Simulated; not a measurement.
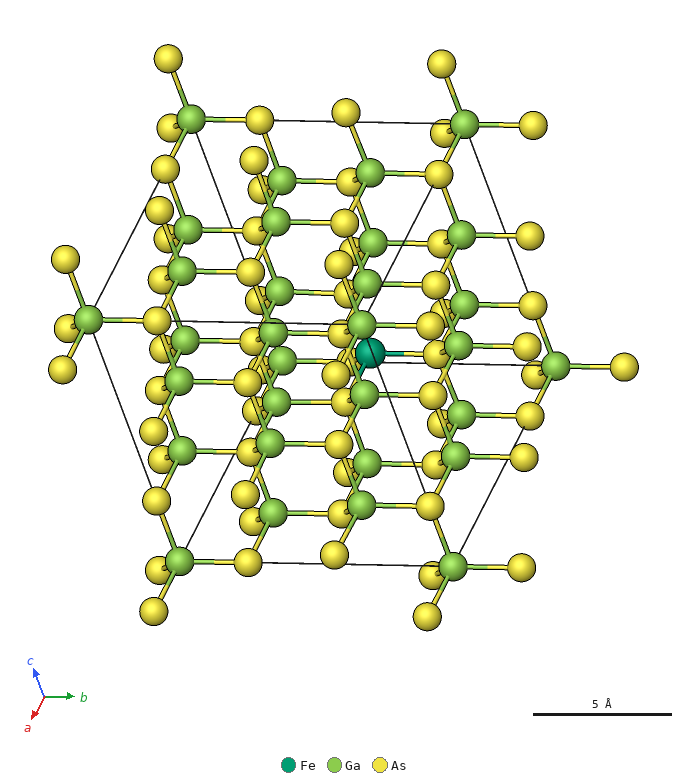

*The input geometry (ball-and-stick view of the cell of the calculation, seen at an oblique angle; bonded neighbours outside the cell are drawn too). An atom can appear more than once, as a periodic image.*

Near neighbours in the periodic cell (some may lie outside the picture): Fe has 4 As at 2.43 Å; Ga has 4 As at 2.49 to 2.50 Å; As has 1 Fe at 2.43 Å and 3 Ga at 2.50 Å; As has 4 Ga at 2.49 Å.

# Ga₁₅FeAs₁₆: geometry relaxation (part 1 of 3)

System: Ga₁₅FeAs₁₆ (defect cell, 32 atoms in the cell).
Method: DFT PBE, scalar-relativistic, plane waves, PAW, spin-polarised.

The structure derives from an entry of the Crystallography Open Database. Figures and captions count atoms from 1; the log counts them from 0 in places.

The input:
```yaml
crystal:
  lattice:
    - [-5.7453846526, -5.7453846526, 5.7453846526]
    - [5.7453846526, -5.7453846526, -5.7453846526]
    - [5.7453846526, 5.7453846526, 5.7453846526]
  atoms:
    - { symbol: Fe, position: [0.2510789792, 0.5003068687, 0.2497252526], spin: 1.0 }
    - { symbol: Ga, position: [0.0019836189, 0.5002634038, 0.5000773471] }
    - { symbol: Ga, position: [0.5011914414, 0.2514256577, 0.2496469529] }
    - { symbol: Ga, position: [0.2509188873, 0.2516962517, 0.500161026] }
    - { symbol: Ga, position: [0.0004669311, 0.2497728989, 0.7505426457] }
    - { symbol: Ga, position: [0.7511766494, 0.5003620885, 0.7496941856] }
    - { symbol: Ga, position: [0.5012191215, 0.500279261, 0.0009985142] }
    - { symbol: Ga, position: [0.0019097843, 0.7505605675, 0.2496104764] }
    - { symbol: Ga, position: [0.7511723534, 0.0003158273, 0.2497577659] }
    - { symbol: Ga, position: [0.4994658134, -0.0005486278, 0.4983170758] }
    - { symbol: Ga, position: [0.251311193, 0.0004936937, 0.7498547951] }
    - { symbol: Ga, position: [0.0004524881, 0.0010029462, -0.0007710509] }
    - { symbol: Ga, position: [0.7519058709, 0.2499771169, -0.0006505389] }
    - { symbol: Ga, position: [0.7500835298, 0.7493383441, 0.4986426557] }
    - { symbol: Ga, position: [0.4995043079, 0.7489672862, 0.7487847941] }
    - { symbol: Ga, position: [0.2509607226, 0.7507712427, 0.0010404437] }
    - { symbol: As, position: [0.2507223576, 0.7445841337, 0.2496463602] }
    - { symbol: As, position: [0.0011983926, 0.7501527392, 0.499609924] }
    - { symbol: As, position: [0.495398144, 0.5003042365, 0.2497688402] }
    - { symbol: As, position: [0.250705292, 0.5002861402, 0.4939778145] }
    - { symbol: As, position: [0.0013176795, 0.5002775158, 0.750304661] }
    - { symbol: As, position: [0.7502806551, 0.7499819595, 0.7492206756] }
    - { symbol: As, position: [0.5007556495, 0.7501142741, 9.9368e-05] }
    - { symbol: As, position: [0.0013700981, 0.0008541617, 0.2497733] }
    - { symbol: As, position: [0.7513726416, 0.2505177949, 0.2496980761] }
    - { symbol: As, position: [0.5006556419, 0.2506730364, 0.4995065484] }
    - { symbol: As, position: [0.2508821361, 0.2505036291, 0.7502328418] }
    - { symbol: As, position: [0.0066527176, 0.2558589253, 0.0053793668] }
    - { symbol: As, position: [0.7513230232, 0.5002337661, -0.000140683] }
    - { symbol: As, position: [0.7502269718, -0.0001711911, 0.4993719418] }
    - { symbol: As, position: [0.5008625949, -0.0002305688, 0.7491816195] }
    - { symbol: As, position: [0.2508548011, 0.0007980501, -0.0001014559] }
  host:
    lattice:
      - [0.0, 2.8726923263, 2.8726923263]
      - [2.8726923263, 0.0, 2.8726923263]
      - [2.8726923263, 2.8726923263, 0.0]
    atoms:
      - { symbol: Ga, position: [0.0, 0.0, 0.0] }
      - { symbol: As, position: [0.25, 0.25, 0.25] }
basis:
  ecutwfc: 420
  xc_grid: 2
kpoints:
  mp_grid: { grid: [2, 2, 2], shift: [0.5, 0.5, 0.5] }
hamiltonian:
  xc: pbe
scf:
  occupations: { method: gaussian, width: 0.02 }
output:
  forces: true
  stress: false
  eigenvalues: true
  populations: true
  charged_corrections: { defect_position: [0.25, 0.5, 0.25] }
magnetization:
  spin_polarized: true
relax:
  adjacent_minimum: "off"
  f_tol: 0.025
  max_steps: 60
```

Command:
```bash
dft run input.yaml --threads 8 --pin off --max-ram 22528MiB --backend cpu --events-out ev --progress --plain --runs-dir out
```

The program's output:
```
Engine: dft, x86_64-unknown-linux-gnu
Pseudopotentials: kind: paw
Pseudopotential: Fe, paw, valence charge 16, recommended cutoff 420 eV (normal), Fe.paw
Pseudopotential: Ga, paw, valence charge 13, recommended cutoff 420 eV (normal), Ga.paw
Pseudopotential: As, paw, valence charge 15, recommended cutoff 420 eV (normal), As.paw
Functional definition: PBE
  parameter kappa = 0.804
  parameter beta = 0.06672455060314922
  exchange = pbe_x(kappa = kappa, mu = beta*pi^2/3)
  correlation = pbe_c(beta = beta)
Crystal: 32 atoms, lattice volume = 758.608 Å³
Basis set: ecut = 420 eV, 14771 PW (Γ), exchange–correlation on 144×144×144 points (8 copies of the dense FFT grid, shifted against one another)
Bands: 272, of which v1, the nominal top of the filled ones, is band 226 counted from 1 (225 counted from 0)
Symmetry: 1 space group operations
Space group: P1 (ITA 1), of the structure as read, at distance tolerance 9.1e-5 Å
Magnetic group: BNS 1.1 (UNI 1), of the structure as read, at distance tolerance 9.1e-5 Å
k-points: 4 of 8 (time reversal used)
Non-local potential: Fe, projectors of the file, l = 0: 3, l = 1: 2, l = 2: 3, l = 3: 1
Non-local potential: Ga, projectors of the file, l = 0: 2, l = 1: 2, l = 2: 3, l = 3: 1
Non-local potential: As, projectors of the file, l = 0: 2, l = 1: 2, l = 2: 3, l = 3: 1
PAW form: soft (Blöchl's): semilocal exchange-correlation on the pseudo side does not see the compensation charge
PAW one-centre angular grid: Fe, 590 points (default); XC on 64 Gauss nodes
PAW one-centre angular grid: Ga, 590 points (default); XC on 64 Gauss nodes
PAW one-centre angular grid: As, 590 points (default); XC on 64 Gauss nodes
Initial density: superposition of atomic densities (chi_scale 0.1, normalization cell)
Starting moments: Σ|m| = 1 μB on 1 of 32 sites
Initial wavefunctions: pseudopotential atomic-orbital guess
Functional: x = pbe(κ = 0.804, μ = 0.2195149727645171), c = pbe(β = 0.06672455060314922)
iter 1 solved again at ethr=2.21e-3 eV; its pass at ethr=3.10e-3 eV (dr2=9.95e0 eV) is discarded
SCF iter   1: F=—  HF=-138933.439893 eV  |F-HF|=—  |Δ(HF+E_count)|=         —  Δρ=1.91e-2 (↑1.76e-2 ↓1.91e-2)  dr2=1.00e1  dr2_m=9.96e-2  M=1.234 μB ∫|m|=1.389 μB  β_m=0.30  ethr=2.21e-3  ⟨swp⟩=1.0  Hψ=9859  notcnv=0
Mixer restart at iter 1: flushing history
preconditioner: auto → Resta (q_TF=auto, 2.502 Å⁻¹)  ε∞=3.9  [insulator: Δε(μ)=0.022 eV  Ē_g=13.418 eV  σ=0.020 eV  W_gap=0.55  n_scr=200 (ndim 8)  ℏωp=22.7 eV  f_vac=0.006  D(μ)=45.87/eV (n_scr^D=458)  ε∞_Penn≈3.9]
spin=Collinear: Resta preconditioning applied to the charge; magnetization (m = ρ↑ − ρ↓) channel mixes plain (no charge-response kernel on spin).
SCF iter   2: F=—  HF=-138932.805518 eV  |F-HF|=—  |Δ(HF+E_count)|=   6.34e-1  Δρ=1.44e-2 (↑1.31e-2 ↓1.44e-2)  dr2=5.09e0  dr2_m=5.24e-2  M=1.079 μB ∫|m|=1.438 μB  β_m=0.62  ethr=2.21e-3  ⟨swp⟩=2.0  Hψ=2543  notcnv=0
SCF iter   3: F=—  HF=-138932.948203 eV  |F-HF|=—  |Δ(HF+E_count)|=   1.43e-1  Δρ=3.85e-3 (↑3.18e-3 ↓3.85e-3)  dr2=3.29e-1  dr2_m=8.93e-3  M=1.000 μB ∫|m|=1.664 μB  β_m=0.57  ethr=1.13e-3  ⟨swp⟩=2.6  Hψ=2834  notcnv=0  defer=323
SCF iter   4: F=—  HF=-138932.843737 eV  |F-HF|=—  |Δ(HF+E_count)|=   1.04e-1  Δρ=2.16e-3 (↑2.16e-3 ↓1.30e-3)  dr2=7.53e-2  dr2_m=9.85e-3  M=1.000 μB ∫|m|=1.768 μB  β_m=0.73  ethr=7.30e-5  ⟨swp⟩=2.6  Hψ=4159  notcnv=0  defer=323
SCF iter   5: F=—  HF=-138933.234848 eV  |F-HF|=—  |Δ(HF+E_count)|=         —  Δρ=2.03e-2 (↑1.78e-2 ↓2.03e-2)  dr2=1.23e-1  dr2_m=2.39e0  M=3.092 μB ∫|m|=3.212 μB  β_m=1.00  ethr=1.67e-5  ⟨swp⟩=3.0  Hψ=4058  notcnv=0  defer=323
Mixer restart at iter 5: flushing history
SCF iter   6: F=—  HF=-138933.164316 eV  |F-HF|=—  |Δ(HF+E_count)|=   7.05e-2  Δρ=1.24e-2 (↑8.06e-3 ↓1.24e-2)  dr2=4.33e-1  dr2_m=6.93e-1  M=4.213 μB ∫|m|=4.256 μB  β_m=0.73  ethr=1.11e-5  ⟨swp⟩=3.5  Hψ=4539  notcnv=0  defer=323
SCF iter   7: F=—  HF=-138933.324368 eV  |F-HF|=—  |Δ(HF+E_count)|=   1.60e-1  Δρ=7.46e-3 (↑7.46e-3 ↓4.35e-3)  dr2=9.54e-2  dr2_m=2.02e-1  M=4.660 μB ∫|m|=4.686 μB  β_m=0.86  ethr=1.11e-5  ⟨swp⟩=3.2  Hψ=4509  notcnv=0  defer=320
SCF iter   8: F=—  HF=-138933.386802 eV  |F-HF|=—  |Δ(HF+E_count)|=   6.24e-2  Δρ=8.46e-3 (↑2.96e-3 ↓8.46e-3)  dr2=9.71e-1  dr2_m=6.13e-2  M=5.000 μB ∫|m|=5.027 μB  β_m=0.54  ethr=1.11e-5  ⟨swp⟩=4.4  Hψ=6207  notcnv=0  defer=323  recentre
SCF iter   9: F=—  HF=-138933.338372 eV  |F-HF|=—  |Δ(HF+E_count)|=   4.84e-2  Δρ=1.93e-3 (↑1.93e-3 ↓1.34e-3)  dr2=2.07e-2  dr2_m=8.89e-3  M=5.000 μB ∫|m|=5.024 μB  β_m=0.74  ethr=1.11e-5  ⟨swp⟩=4.5  Hψ=5317  notcnv=0  defer=323
SCF iter  10: F=—  HF=-138933.340719 eV  |F-HF|=—  |Δ(HF+E_count)|=         —  Δρ=6.67e-4 (↑1.92e-4 ↓6.67e-4)  dr2=2.98e-3  dr2_m=1.17e-3  M=5.000 μB ∫|m|=5.026 μB  β_m=0.74  ethr=4.59e-6  ⟨swp⟩=2.5  Hψ=4123  notcnv=0  defer=327
Mixer restart at iter 10: flushing history
SCF iter  11: F=—  HF=-138933.341452 eV  |F-HF|=—  |Δ(HF+E_count)|=   7.33e-4  Δρ=4.38e-4 (↑4.38e-4 ↓2.57e-4)  dr2=3.07e-3  dr2_m=6.89e-5  M=5.000 μB ∫|m|=5.026 μB  β_m=0.63  ethr=6.61e-7  ⟨swp⟩=2.0  Hψ=4021  notcnv=0  defer=327
SCF iter  12: F=—  HF=-138933.340883 eV  |F-HF|=—  |Δ(HF+E_count)|=   5.70e-4  Δρ=3.44e-4 (↑5.73e-5 ↓3.44e-4)  dr2=1.27e-3  dr2_m=1.60e-4  M=5.000 μB ∫|m|=5.025 μB  β_m=0.60  ethr=6.61e-7  ⟨swp⟩=2.0  Hψ=4021  notcnv=0  defer=327
SCF iter  13: F=—  HF=-138933.340915 eV  |F-HF|=—  |Δ(HF+E_count)|=   3.25e-5  Δρ=8.72e-5 (↑3.98e-5 ↓8.72e-5)  dr2=7.24e-5  dr2_m=1.90e-5  M=5.000 μB ∫|m|=5.025 μB  β_m=0.51  ethr=2.83e-7  ⟨swp⟩=2.0  Hψ=4123  notcnv=0  defer=327
SCF iter  14: F=—  HF=-138933.340881 eV  |F-HF|=—  |Δ(HF+E_count)|=   3.39e-5  Δρ=1.70e-5 (↑1.70e-5 ↓1.07e-5)  dr2=4.24e-6  dr2_m=4.07e-7  M=5.000 μB ∫|m|=5.025 μB  β_m=0.67  ethr=1.61e-8  ⟨swp⟩=2.0  Hψ=3980  notcnv=0  defer=327
SCF iter  15: F=-138933.340877 eV  HF=-138933.340882 eV  |F-HF|=4.96e-6  |Δ(HF+E_count)|=   3.59e-7  Δρ=1.72e-5 (↑8.93e-6 ↓1.72e-5)  dr2=5.72e-6  dr2_m=1.68e-7  M=5.000 μB ∫|m|=5.025 μB  ethr=9.40e-10  ⟨swp⟩=6.4  Hψ=9790  notcnv=0
SCF 1 converged in 15 iterations: F = -138933.340877 eV  dr2 = 5.72e-6
  greatest PAW one-centre occupation: 1.003 electrons in one spin orbital (limit 2), on the Fe atom at site 0 (counted from 0), in its partial waves of l = 1
relax step   1: F+E_penalty+E_count = -138933.34087677 eV  Δ(F+E_penalty+E_count) = +0.000e0 eV  max|allowed force component| = 1.107e-2 eV/Å  Δτ_max = 0.0000 Å  (15 SCF iters, dr2 threshold 1.56e-5 eV, accepted)
Initial density: handed on by an earlier stage of this run
Starting moments: Σ|m| = 1 μB on 1 of 32 sites; this step starts from the density that it was given
Initial wavefunctions: those handed on with the density
iter 1 solved again at ethr=2.12e-10 eV; its pass at ethr=3.10e-3 eV (dr2=9.55e-7 eV) is discarded
SCF iter   1: F=—  HF=-138933.340881 eV  |F-HF|=—  |Δ(HF+E_count)|=         —  Δρ=8.27e-6 (↑8.27e-6 ↓5.37e-6)  dr2=9.54e-7  dr2_m=8.00e-8  M=5.000 μB ∫|m|=5.025 μB  β_m=0.65  ethr=2.12e-10  ⟨swp⟩=1.0  Hψ=5122  notcnv=0
preconditioner: auto → Resta (q_TF=auto, 2.502 Å⁻¹)  ε∞=3.7  [insulator: Δε(μ)=0.271 eV  Ē_g=13.862 eV  σ=0.020 eV  W_gap=1.00  n_scr=200 (ndim 8)  ℏωp=22.7 eV  f_vac=0.092  D(μ)=0.00/eV (n_scr^D=0)  ε∞_Penn≈3.7]
spin=Collinear: Resta preconditioning applied to the charge; magnetization (m = ρ↑ − ρ↓) channel mixes plain (no charge-response kernel on spin).
SCF iter   2: F=—  HF=-138933.340882 eV  |F-HF|=—  |Δ(HF+E_count)|=   1.94e-7  Δρ=3.60e-6 (↑2.98e-6 ↓3.60e-6)  dr2=2.80e-7  dr2_m=6.85e-9  M=5.000 μB ∫|m|=5.025 μB  β_m=0.41  ethr=2.11e-10  ⟨swp⟩=2.0  Hψ=3980  notcnv=0
SCF iter   3: F=—  HF=-138933.340882 eV  |F-HF|=—  |Δ(HF+E_count)|=   6.03e-8  Δρ=2.25e-6 (↑1.98e-6 ↓2.25e-6)  dr2=1.42e-7  dr2_m=8.05e-9  M=5.000 μB ∫|m|=5.025 μB  β_m=0.70  ethr=6.20e-11  ⟨swp⟩=2.0  Hψ=3977  notcnv=0
SCF iter   4: F=—  HF=-138933.340882 eV  |F-HF|=—  |Δ(HF+E_count)|=   2.00e-7  Δρ=2.73e-6 (↑7.01e-7 ↓2.73e-6)  dr2=1.12e-7  dr2_m=7.94e-9  M=5.000 μB ∫|m|=5.025 μB  β_m=0.83  ethr=3.16e-11  ⟨swp⟩=2.0  Hψ=3980  notcnv=0
SCF iter   5: F=-138933.340882 eV  HF=-138933.340882 eV  |F-HF|=1.61e-8  |Δ(HF+E_count)|=   5.76e-9  Δρ=9.16e-7 (↑5.52e-7 ↓9.16e-7)  dr2=1.57e-8  dr2_m=3.12e-10  M=5.000 μB ∫|m|=5.025 μB  ethr=2.22e-11  ⟨swp⟩=4.0  Hψ=6853  notcnv=0
SCF 2 converged in 5 iterations: F = -138933.340882 eV  dr2 = 1.57e-8
relax step   2: F+E_penalty+E_count = -138933.34088180 eV  Δ(F+E_penalty+E_count) = -5.027e-6 eV  max|allowed force component| = 1.107e-2 eV/Å  Δτ_max = 0.0000 Å  (5 SCF iters, accepted)
```

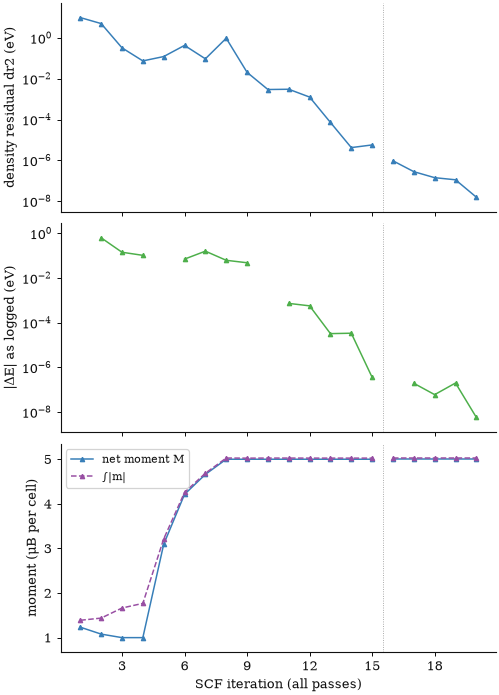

*Convergence of the self-consistent field: density residual dr2, size of the energy change and magnetic moment against the SCF iteration. The dotted lines part the SCF passes of the relaxation: geometry steps, rejected trials and re-solves on a re-selected basis.*

The passes take 15 and 5 iterations. The net moment goes from 1.2 to 5.0 μB per cell.

```
SCF converged after 5 iterations
Magnetization: 5.0000 μB (228.0000 up, 223.0000 down)
Absolute magnetization: 5.0135 μB (∫|ρ↑−ρ↓|, with the PAW one-centre terms)
Spin contamination: 0.0274 ħ² per cell (⟨S²⟩ above its minimum at these occupations)
Per-site moments (μB) at R_I (Å): [(3.27091929851086, 1.0028522751267301), (0.013988944333311278, 1.0272388844926443), (0.014007698564976974, 1.0272071378116707), (0.014016303650255793, 1.0273024022462294), (0.014014447028927962, 1.027362286082658), (0.00817820000664867, 1.0260900898891108), (0.014023772750785445, 1.0274192593497382), (0.013979835309665829, 1.0271411605002776), (0.008187696227382578, 1.0262835389717642), (0.014014392651825684, 1.027398529041129), (0.008192124362419059, 1.0263018605626992), (0.01399540130555735, 1.0272478040918716), (0.014016394617710882, 1.0273875536814432), (0.013999936526963486, 1.0270500420038717), (0.014004136983410218, 1.0271294964642605), (0.014015947825503316, 1.0274287391476387), (0.06067692344491151, 1.0033330055837), (0.019277383556049413, 1.0271838387762935), (0.0606060956818394, 1.0028522751267301), (0.06059636116160653, 1.0031755687389765), (0.019182291171335276, 1.0260900898891108), (0.01919852472034261, 1.0265455187077985), (0.019236957221010934, 1.0266095096787473), (0.019185471743052157, 1.0262835389717642), (0.019244450001205882, 1.0268647027559883), (0.01922916151930828, 1.0267756253427016), (0.019217159138214875, 1.026341770439918), (0.060703776645521006, 1.0032676757597094), (0.019247616091729806, 1.026881182530365), (0.01921944103939977, 1.0266086952714568), (0.01921602406617449, 1.0263018605626992), (0.019219132455487162, 1.0266184443255972)]
Free energy (F): -138933.340882 eV
```

The PBE relaxation behind this (32 atoms in its input) took 2.7 min of wall time on 8 threads of Intel Xeon at 2.5 GHz (Skylake/Cascade Lake), with a peak memory of 7.2 GiB. The machine was shared, and the program was a development build.
